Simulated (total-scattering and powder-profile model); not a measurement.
# A simulated diffractometer scan of EuS

EuS (space group Fm3̄m, No. 225), with a = 5.957 Å. The scan is simulated, not measured: kinematic lines for Cu Kα₁ radiation, an instrument's peak width, crystallites of 25 nm and a microstrain of 0.02 %, a background and counting noise; each point is the mean of 18 steps.

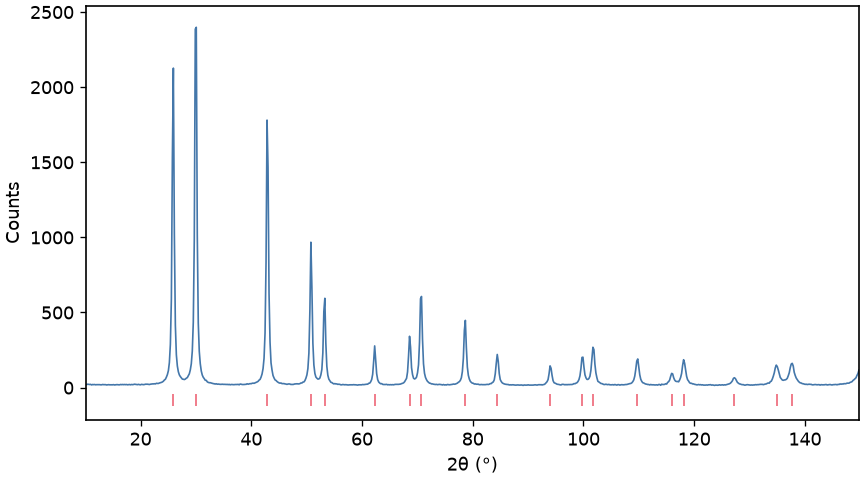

The ticks mark the lines that reach 0.4 % of the strongest; all 19 that reach 3 % of the strongest form maxima of their own. The highest peak, at 29.98°, is (200) with d = 2.978 Å.
